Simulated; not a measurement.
# V_Mg in MgF2 (P4_2/mnm), charge 0, part 2 of 2

Aim: the structure, spin and electronic states of V_Mg in MgF2 (P4_2/mnm) with charge 0. The model is a cell of 72 host atoms with 1 Mg taken out.

Plane-wave PAW DFT, PBEsol and r2SCAN; relaxation and single points of a defect supercell.

So far: Starting point; Geometry, PBEsol.

## Step 2: Geometry, PBEsol (continued)

Level of this step: plane-wave PAW DFT, PBEsol; relaxation of all atoms of a defect supercell; PAW set soft_1.

Step by step:

```
step  energy less that of the first step (eV)  largest force component (eV/Å)
   1                                   0.0000                          0.8105
   2                                  -0.4631                          0.6837
   3                                  -0.9174                          0.1204
   4                                  -0.9265                          0.0251
   5                                  -0.9270                          0.0194
```

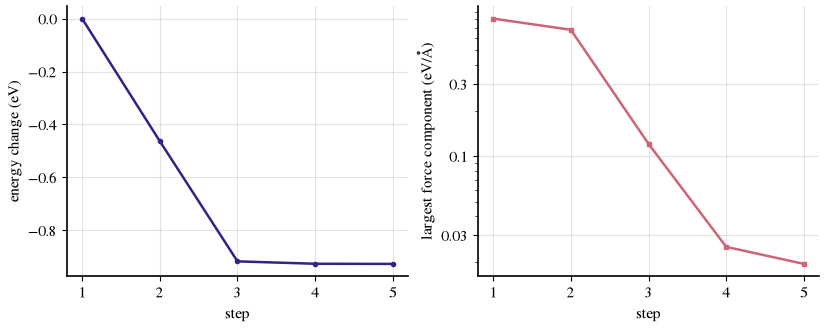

Energy and largest force along the relaxation.

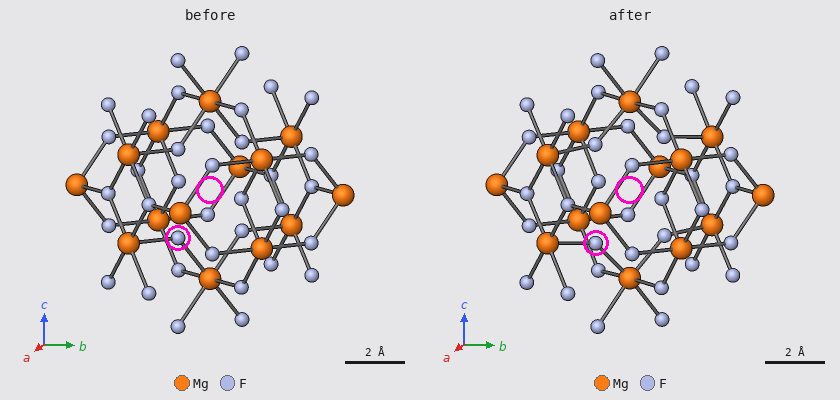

Before and after: the atoms that start within 5 Å of the centre. F48, which moves most, is ringed if it is among them. A ring with no atom in it marks the empty centre.

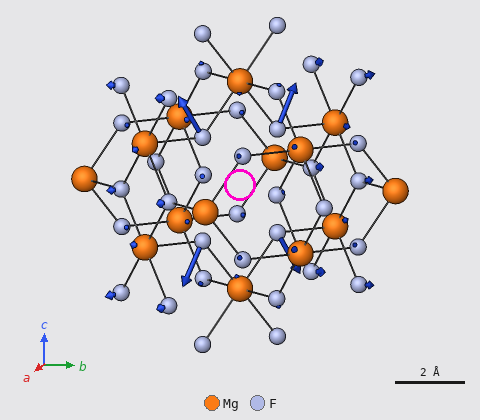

Displacements in the relaxation from the typed sites near the centre, exaggerated, the mean shift taken out; the longest in the cell stands for 0.20 Å. A ring marks the centre wherever it is empty.

The atoms that moved most (Å, from the sites as typed, ahead of the random displacement, the mean shift of all atoms taken out):

```
atom      dx      dy      dz  length
 F48   0.085  -0.061  -0.171   0.201
 F34  -0.084   0.056   0.173   0.200
 F54   0.058  -0.084   0.171   0.199
 F28  -0.056   0.079  -0.170   0.196
 F47   0.035  -0.040  -0.008   0.054
 F39   0.042  -0.031   0.007   0.052
 F29  -0.038   0.033  -0.007   0.051
 F21  -0.029   0.040   0.007   0.050
```

The largest force component ends at 0.0194 eV/Å, within the tolerance of 0.02 eV/Å. The energy fell by 0.93 eV, counted from the randomly displaced start.

Neighbours of the ideal centre at the end:

```
atom  distance (Å)
 F15         1.996
 F70         2.009
 F28         2.196
 F54         2.197
 F48         2.199
 F34         2.200
Mg62         3.044
Mg56         3.046
```

## Step 3: Single point

Defect states can disperse in a cell of this size, so the energy is taken again at a 2×2×2 shifted mesh, on the relaxed structure. This run also reports how far each state near the gap is spread, and the spin density at the nuclei.

The sampling is now a 2×2×2 shifted mesh.

q0_M2.point/input.yaml

```yaml
crystal:
  checkpoint: "../q0_M2.relax.run"
  host: checkpoint
basis:
  ecutwfc: 420
  xc_grid: 2
hamiltonian:
  xc: pbesol
  pseudopotentials: { kind: paw, paw: { folder: soft_1 }, xc_functional: pbe }
kpoints:
  mp_grid: { grid: [2, 2, 2], shift: [0.5, 0.5, 0.5] }
magnetization:
  spin_polarized: true
  initial_magnetization: 2
  spin_locking: { lock_magnetization: hard }
scf:
  occupations: { method: fermi_dirac, width: 0.01 }
  max_iter: 80
output:
  forces: true
  eigenvalues: true
  charged_corrections:
    epsilon: [2.03, 2.03, 2.06]
    static_epsilon: [5.73, 5.73, 4.84]
    defect_position: [0.5, 0.5, 0.666667]
  eigenstates: { localisation: true }
  populations: true
  efg: {}
  band_densities: [{ bands: [v1, v1] }, { bands: [c1, c1] }]
  write_density: true
  write_potential: true
  volumetric_format: npy
checkpoint:
  read: "../q0_M2.relax.run"
  write: "../q0_M2.point.run"
  compress: false
  write_wavefunctions: false
  write_every: 100000
```

Run with:

```
dft run input.yaml --threads 4 --pin off --max-ram 15073MiB --backend cpu --events-out ev --progress --plain --runs-dir out
```

Numbers of over 12 decimals in the logs are rounded to 6 here.

Output:

```text
[...]
crystal.checkpoint: the structure is that of <dir>, a `relax` run, at its step 5: its result, under pbesol at a charge of 0 e; 71 atoms read, 0 with a starting moment; crystal.structure_sha256 for this input is
[...]
Crystal: 71 atoms, lattice volume = 791.292 Å³
Basis set: ecut = 420 eV, 15483 PW (Γ), exchange–correlation on 128×128×128 points (8 copies of the dense FFT grid, shifted against one another)
Bands: 355, of which v1, the nominal top of the filled ones, is band 283 counted from 1 (282 counted from 0)
Symmetry: 1 space group operations
[...]
k-points: 4 of 8 (time reversal used)
[...]
Stability of the state it starts from, as read at its close in the collinear treatment: not read negative (Ritz values of 1 − χ₀K, real part plus size of imaginary part, from 0.64 to 0.90, by its mixing steps under no symmetry); [...]
Starting moments: Σ|m| = 2 μB on 71 of 71 sites; this step starts from the density that it was given
[...]
iter 1 solved again at ethr=1.41e-6 eV; its pass at ethr=3.10e-3 eV (dr2=7.99e-3 eV) is discarded
[...]
SCF iter  23: F=-82505.492753 eV  HF=-82505.492753 eV  |F-HF|=4.66e-10  |Δ(HF+E_count)|=  4.37e-11  Δρ=4.19e-7 (↑1.52e-7 ↓4.19e-7)  dr2=9.39e-10  dr2_m=4.17e-10  M=2.000 μB ∫|m|=2.117 μB  ethr=1.67e-12  ⟨swp⟩=6.0  Hψ=11821  notcnv=0
SCF 1 converged in 23 iterations: F = -82505.492753 eV  dr2 = 9.39e-10
[...]
SCF converged after 23 iterations
[...]
Magnetization: 2.0000 μB (284.0000 up, 282.0000 down)
Absolute magnetization: 2.1175 μB (∫|ρ↑−ρ↓|, with the PAW one-centre terms)
[...]
Per-site moments (μB) at R_I (Å): [(-0.00012657, 0.820771), (-3.429127977598978e-5, 0.821650), (0.022934, 0.820797), [... 68 left out ...]
Free energy (F): -82505.492753 eV
[...]
Internal energy: -82505.486031 eV  (E = F + TS)
E sigma→0 (E₀):  -82505.489392 eV
Entropy (-TS):   -0.006722 eV (-0.095 meV/atom)
Fermi energy:    1.864624 (↑ 5.606211, ↓ 1.864623) eV
[...]
--- Forces (eV/Å), atoms counted from 1 ---
  atom   1  Mg    -0.00522396     0.00147331    -0.01017807
  atom   2  Mg    -0.00250168     0.00001935     0.00828096
  [... 12 atoms left out ...]
  atom  15  F     -0.00494230    -0.01916107    -0.00914164
  [... 12 atoms left out ...]
  atom  28  F     -0.01446896    -0.00601010     0.00951171
  [... 5 atoms left out ...]
  atom  34  F      0.00682700     0.01647805    -0.01029836
  atom  35  F     -0.00008493     0.00197076     0.00017345
  [... 12 atoms left out ...]
  atom  48  F     -0.00952419    -0.01107832     0.00568885
  [... 4 atoms left out ...]
  atom  53  F     -0.00172128     0.00252393    -0.00186309
  atom  54  F      0.00841819     0.01371494    -0.00356412
  [... 1 atom left out ...]
  atom  56  Mg    -0.01641369    -0.01599935     0.00163983
  [... 5 atoms left out ...]
  atom  62  Mg     0.01314567     0.01992208    -0.00573263
  [... 7 atoms left out ...]
  atom  70  F      0.01724877     0.00196627     0.01353079
  [... 1 atom left out ...]
  max |Σ_I F_I| component: 2.12e-6 eV/Å
--- PAW observables at the nuclei: V_zz in 10²¹ V/m², potentials from the cell's mean, atoms counted from 1 ---
  [... 28 lines on atoms farther from the defect left out ...]
  atom  15  F  V_zz =   +10.557686   η = 0.3662   by run symmetry: allowed
            electrostatic potential = -735.206171 V   contact ρ = 3117.600393 e/Å³   contact ρ_s (e/Å³): all electrons +0.039835, valence +0.496330
  [... 24 lines on atoms farther from the defect left out ...]
  atom  28  F  V_zz =    +2.244667   η = 0.4278   by run symmetry: allowed
[...]
atom  34  F  V_zz =    +2.440210   η = 0.4655   by run symmetry: allowed
[...]
atom  35  F  V_zz =    -4.705091   η = 0.4106   by run symmetry: allowed
[...]
atom  48  F  V_zz =    +2.315631   η = 0.4276   by run symmetry: allowed
[...]
atom  53  F  V_zz =    -4.688026   η = 0.4105   by run symmetry: allowed
[...]
atom  54  F  V_zz =    +2.441258   η = 0.4658   by run symmetry: allowed
[...]
atom  56  Mg V_zz =    +0.379236   η = 0.7166   by run symmetry: allowed
[...]
atom  62  Mg V_zz =    +0.385440   η = 0.6958   by run symmetry: allowed
[...]
atom  70  F  V_zz =   +10.489848   η = 0.3699   by run symmetry: allowed
[...]
--- Band table (eV; the first three rows and the last of 8) ---
[...]
[... further k-points left out ...]
--- Löwdin populations: 71 sites ---
  site symbol       q [e]    m [muB]
     0     Mg      8.3440    -0.0003
     1     Mg      8.3438    -0.0002
  [... 12 atoms left out ...]
    14      F      7.5721     0.2686
  [... 12 atoms left out ...]
    27      F      7.6103     0.2311
  [... 5 atoms left out ...]
    33      F      7.6096     0.2320
    34      F      7.7691     0.0107
  [... 12 atoms left out ...]
    47      F      7.6103     0.2312
  [... 4 atoms left out ...]
    52      F      7.7689     0.0109
    53      F      7.6103     0.2312
  [... 1 atom left out ...]
    55     Mg      8.3383    -0.0020
  [... 5 atoms left out ...]
    61     Mg      8.3383    -0.0020
  [... 7 atoms left out ...]
    69      F      7.5730     0.2674
  [... 1 atom left out ...]
  spilling = 0.004144 (of n_electrons = 566.000000)
--- Band densities, each state counted as filled ---
  window                                       electrons  max residual (eV)  cut levels
  bands: [v1, v1]                    1.000000 + 1.000000             4.2e-8           0
  bands: [c1, c1]                    1.000000 + 1.000000             1.1e-5           0
```

Wall time 7.1 min (4 threads of Arm Neoverse V1, shared host); peak memory 5.3 GiB; 27 min of CPU time.

The column dr2 measures how far the density is from self-consistency, as an energy; F and HF (Harris–Foulkes) agree once it is small.

Under PBEsol at a 2×2×2 shifted mesh the largest force component on this structure is 0.02 eV/Å.

From eigenstates.tsv, first k-point; energies on the run's zero. The participation number counts the atoms that a state is spread over, of 71; bands count from 0.

```
spin  band  energy (eV)  occupation  participation  largest share on  share
down   276        1.678        1.00           19.9               F15   0.12
down   277        1.719        1.00            9.0               F48   0.16
down   278        1.770        1.00           10.5               F15   0.15
down   279        1.792        1.00           11.6               F34   0.14
down   280        1.814        0.99           11.4               F28   0.14
down   281        1.837        0.94            8.7               F48   0.17
down   282        1.892        0.06            9.1               F15   0.17
down   283        1.939        0.00           15.0               F34   0.11
down   284        9.492        0.00           68.4               F11   0.02
down   285       10.666        0.00           55.0               F21   0.02
down   286       10.747        0.00           53.6               F65   0.03
  up   278        1.491        1.00           19.0               F48   0.11
  up   279        1.517        1.00           15.2               F70   0.15
  up   280        1.523        1.00           30.5               F28   0.06
  up   281        1.554        1.00           33.2               F34   0.05
  up   282        1.567        1.00           25.4               F54   0.08
  up   283        1.733        1.00           45.0               F22   0.03
  up   284        9.480        0.00           68.5               F11   0.02
  up   285       10.647        0.00           55.0               F21   0.02
  up   286       10.733        0.00           53.6               F65   0.03
  up   287       10.828        0.00           53.8               F11   0.04
  up   288       11.720        0.00           58.8               F42   0.04
```

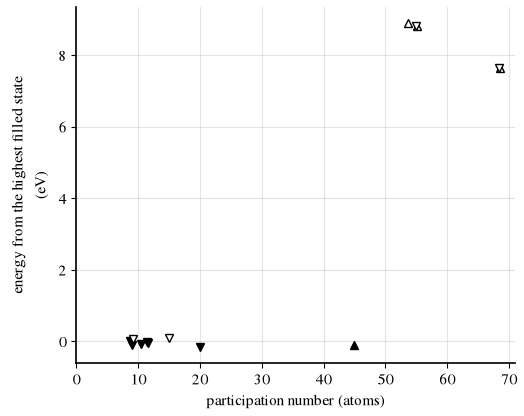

States next to the filling edge at the first k-point: energy against spread. Filled marks are occupied, open marks empty; triangles up and down are the spins.

Valence electrons by atom (Löwdin), nearest atoms first, with the excess over far atoms of the same element, which can also hold differences between inequivalent host sites (the log counts sites from 0):

```
atom  distance from the centre (Å)  electrons  excess
 F15                          2.00      7.572  -0.195
 F70                          2.01      7.573  -0.194
 F28                          2.20      7.610  -0.157
 F54                          2.20      7.610  -0.157
 F48                          2.20      7.610  -0.157
 F34                          2.20      7.610  -0.157
Mg62                          3.04      8.338  -0.006
Mg56                          3.05      8.338  -0.006
```

The largest moments in the atoms' spheres: F15 0.24, F70 0.24, F34 0.21, F48 0.21, F54 0.21, F28 0.21 μB.

Contact couplings A = (2/3) μ0 ge μB gN μN ρs / (2S h), for each element's most abundant magnetic isotope:

```
atom  isotope  distance from the centre (Å)  contact spin density (e/Å³)  A (MHz)
 F54      19F                          2.20                       0.0604     18.8
 F34      19F                          2.20                       0.0604     18.8
 F28      19F                          2.20                       0.0604     18.8
 F48      19F                          2.20                       0.0601     18.7
 F15      19F                          2.00                       0.0398     12.4
 F70      19F                          2.01                       0.0398     12.4
 F23      19F                          4.70                      0.00739      2.3
 F41      19F                          4.70                      0.00732      2.3
 F45      19F                          4.71                      0.00701      2.2
 F27      19F                          4.71                      0.00696      2.2
```

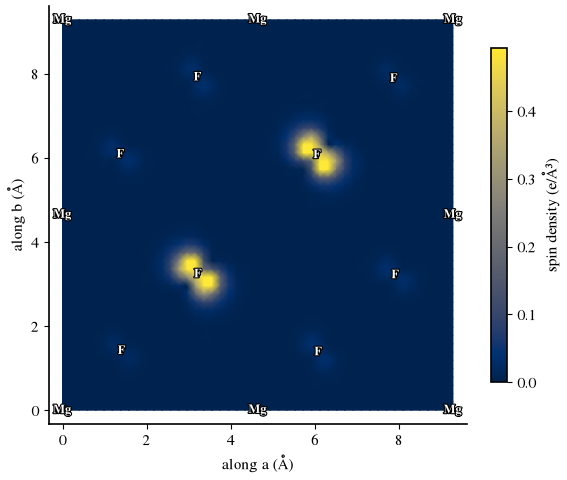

Spin density in the ab plane at fractional z = 0.667, through the centre, with atoms of Mg and F within 0.45 Å of it.

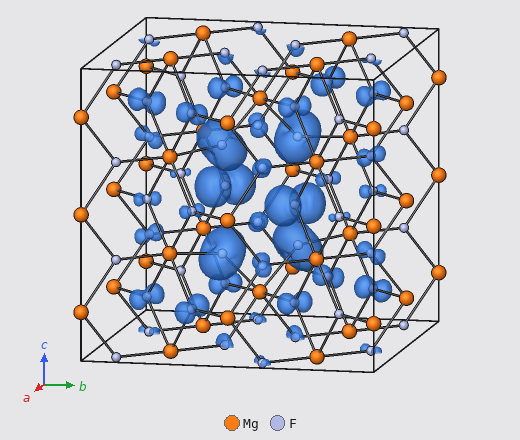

Surface of spin density = 0.022 e/Å³, which holds about 70 % of the integral of its size.

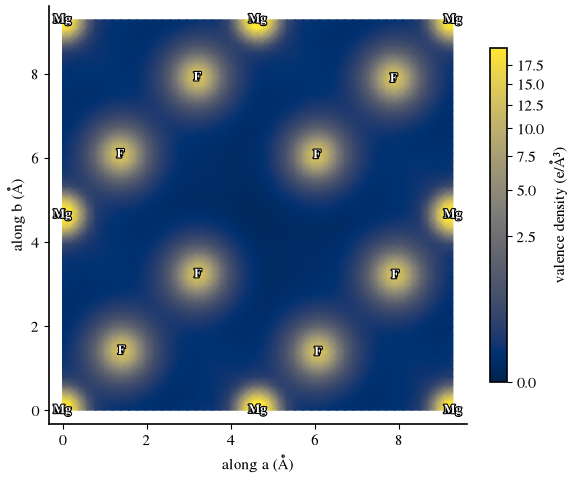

Valence density in the ab plane at fractional z = 0.667, through the centre, with atoms of Mg and F within 0.45 Å of it. It is the smooth field of the valence electrons, not physical close to the nuclei. The colour scale is stretched toward low values.

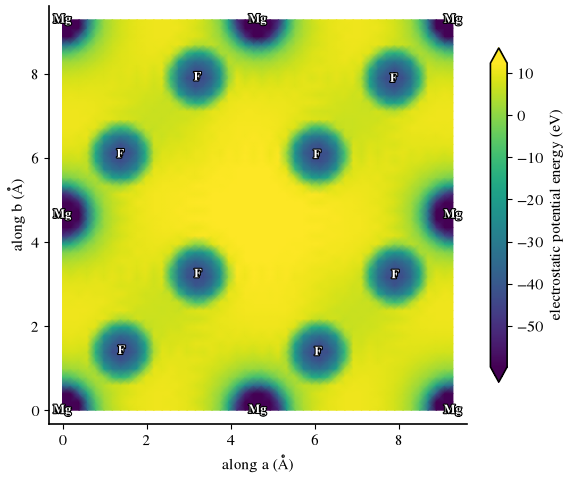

Electrostatic potential energy in the ab plane at fractional z = 0.667, through the centre, with atoms of Mg and F within 0.45 Å of it. With pseudopotentials it is smooth inside the atoms' cores, unlike the true potential.

## Step 4: Single point on the relaxed structure, r2SCAN

r2SCAN on the same structure is run to see how far the result rests on the functional, though not on the errors that semilocal functionals share; the sampling changes too, to one point at (¼, ¼, ¼), so differences hold both changes. This run also reports how far each state near the gap is spread, and the spin density at the nuclei.

The sampling is now one point at (¼, ¼, ¼).

q0_M2.r2scan/input.yaml, as its differences from q0_M2.point/input.yaml of step 3:

```diff
@@ -4,9 +4,9 @@
 basis:
-  ecutwfc: 420
+  ecutwfc: 500
   xc_grid: 2
 hamiltonian:
-  xc: pbesol
-  pseudopotentials: { kind: paw, paw: { folder: soft_1 }, xc_functional: pbe }
+  xc: r2scan
+  pseudopotentials: { kind: paw, paw: { folder: soft_1 } }
 kpoints:
-  mp_grid: { grid: [2, 2, 2], shift: [0.5, 0.5, 0.5] }
+  mp_grid: { grid: [1, 1, 1], shift: [0.25, 0.25, 0.25] }
 magnetization:
@@ -33,4 +33,3 @@
 checkpoint:
-  read: "../q0_M2.relax.run"
-  write: "../q0_M2.point.run"
+  write: "../q0_M2.r2scan.run"
   compress: false
```

Output:

```text
[...]
Warning: This run holds its total moment fixed (magnetization.spin_locking.lock_magnetization: hard) and mixes its density by anderson or broyden (scf.mixing.algorithm, typed or taken by auto). [...]
[...]
Crystal: 71 atoms, lattice volume = 791.292 Å³
Basis set: ecut = 500 eV, 20053 PW (Γ), exchange–correlation on 144×144×144 points (8 copies of the dense FFT grid, shifted against one another)
Bands: 355, of which v1, the nominal top of the filled ones, is band 283 counted from 1 (282 counted from 0)
Symmetry: 1 space group operations
[...]
k-points: 1
[...]
Starting moments: Σ|m| = 2 μB on 6 of 71 sites
[...]
--- Löwdin populations: 71 sites ---
  site symbol       q [e]    m [muB]
     0     Mg      8.3165    -0.0003
     1     Mg      8.3165    -0.0002
  [... 12 atoms left out ...]
    14      F      7.5632     0.2996
  [... 12 atoms left out ...]
    27      F      7.6121     0.2486
  [... 5 atoms left out ...]
    33      F      7.6112     0.2497
    34      F      7.7932     0.0046
  [... 12 atoms left out ...]
    47      F      7.6120     0.2488
  [... 4 atoms left out ...]
    52      F      7.7931     0.0048
    53      F      7.6120     0.2487
  [... 1 atom left out ...]
    55     Mg      8.3116    -0.0024
  [... 5 atoms left out ...]
    61     Mg      8.3116    -0.0024
  [... 7 atoms left out ...]
    69      F      7.5645     0.2981
  [... 1 atom left out ...]
  spilling = 0.003640 (of n_electrons = 566.000000)
--- Band densities, each state counted as filled ---
  window                                       electrons  max residual (eV)  cut levels
  bands: [v1, v1]                    1.000000 + 1.000000             2.8e-6           0
  bands: [c1, c1]                    1.000000 + 1.000000             1.3e-4           0
[key lines of the parts left out:]
SCF converged after 26 iterations
Magnetization: 2.0000 μB (284.0000 up, 282.0000 down)
Free energy (F): -83297.843050 eV
Fermi energy:    1.366176 (↑ 5.598128, ↓ 1.366176) eV
```

Elapsed: 2.7 min, on 4 threads; peak memory 3.7 GiB; 11 min of CPU time.

Under r2SCAN at one point at (¼, ¼, ¼) the largest force component on this structure is 0.14 eV/Å, so it isn't at rest in these settings.

Under r2SCAN at one point at (¼, ¼, ¼), the highest filled state is spin down, spread over 10 of 71 atoms, and the lowest empty one, 0.14 eV above it, is spin down, spread over 8 of 71 atoms.

The largest moments in the atoms' spheres: F15 0.28, F70 0.28, F34 0.23, F48 0.23, F54 0.23, F28 0.23 μB.

Isotropic hyperfine couplings from the contact spin densities (Fermi contact term with core polarisation, no dipolar part), the largest:

```
atom  isotope  distance from the centre (Å)  contact spin density (e/Å³)  A (MHz)
 F15      19F                          2.00                        0.234     72.8
 F70      19F                          2.01                        0.232     72.4
 F28      19F                          2.20                        0.225     70.0
 F34      19F                          2.20                        0.224     70.0
 F48      19F                          2.20                        0.224     69.9
```

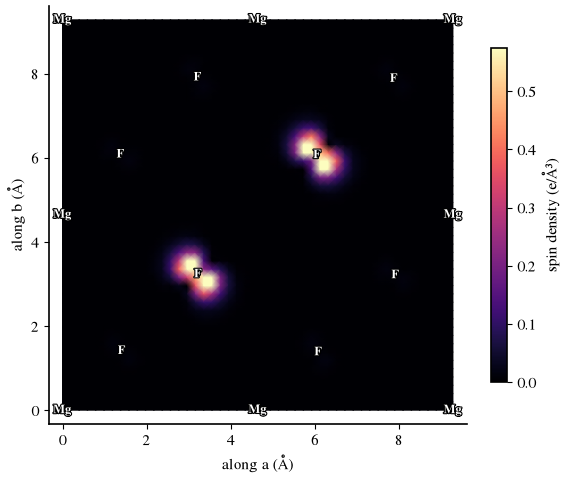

Spin density in the ab plane at fractional z = 0.667, through the centre, with atoms of Mg and F within 0.45 Å of it.

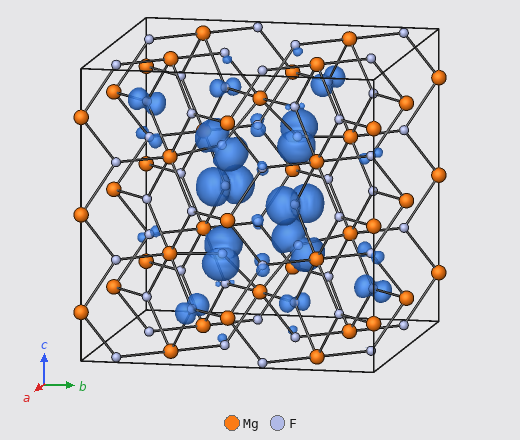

Surface of spin density = 0.031 e/Å³, which holds about 70 % of the integral of its size.

## Step 5: Results

| Item | Value |
| --- | --- |
| charge | 0 |
| total moment | 2.00 μB, locked in the input |
| energy gained in the first finished relaxation of this state as set up | 0.93 eV, from the randomly displaced start |
| largest displacement from the ideal sites (PBEsol) | 0.20 Å |
| atoms nearest to the centre (PBEsol) | F 2.00, F 2.01, F 2.20, F 2.20, F 2.20, F 2.20 Å |
| states at the filling edge (PBEsol, 2×2×2 shifted mesh) | filled in part |
| largest moment in an atom's sphere (PBEsol, 2×2×2 shifted mesh) | 0.24 μB on F15; 1 other comes within a tenth of that |
| highest filled state at the first k-point (r2SCAN, one point at (¼, ¼, ¼)) | spin down, spread over 10 of 71 atoms |
| lowest empty state at the first k-point (r2SCAN, one point at (¼, ¼, ¼)) | 0.14 eV above it, spin down, spread over 8 of 71 atoms |
| largest moment in an atom's sphere (r2SCAN, one point at (¼, ¼, ¼)) | 0.28 μB on F15; 1 other comes within a tenth of that |
| largest contact hyperfine coupling (r2SCAN, one point at (¼, ¼, ¼)) | 73 MHz (19F, F15) |

**Reading.** At charge 0 the cell relaxes by 0.93 eV from its start (a figure that depends in part on that start) in its first finished relaxation; after the last one (PBEsol) atoms stand up to 0.20 Å from the ideal sites; at the first k-point (r2SCAN, one point at (¼, ¼, ¼)) the highest filled state is spread over 10 of 71 atoms and the lowest empty one lies 0.14 eV above it. place-levels (PBEsol) holds charge 0 at 2 μB (lowest) and 0 μB (0.14 eV over the lowest), and puts (+1/0) at 0.00 eV (with band filling) and (0/−1) at 0.50 eV above the valence top, with a gap of 6.89 eV. The energy fell by 0.927 eV from the randomly displaced start; against the sites as typed, F48 ends farthest off, by 0.20 Å, once the mean shift is taken out. Under PBEsol at a 2×2×2 shifted mesh, some levels at the filling edge are filled in part, under a smearing of 0.01 eV. Limits (PBEsol results): PBEsol makes the gap too small and tends to spread out bound carriers.

[Logs are printed without paths, hosts, clocks, repeated set-up lines and the standing remarks that a program may print on its own settings, such as how far it seeks lower states.]

[Hosts, paths, dates, database ids (printed as entryN), source tags and the programs' standing remarks are cut or masked in the printed files.]

[A defect's name tells the site on which it was built; relaxed atoms can leave that site.]

[For some hosts the program warned that the k-mesh of the response run may be too coarse for force constants and the static dielectric constant; such warnings are not shown here.]
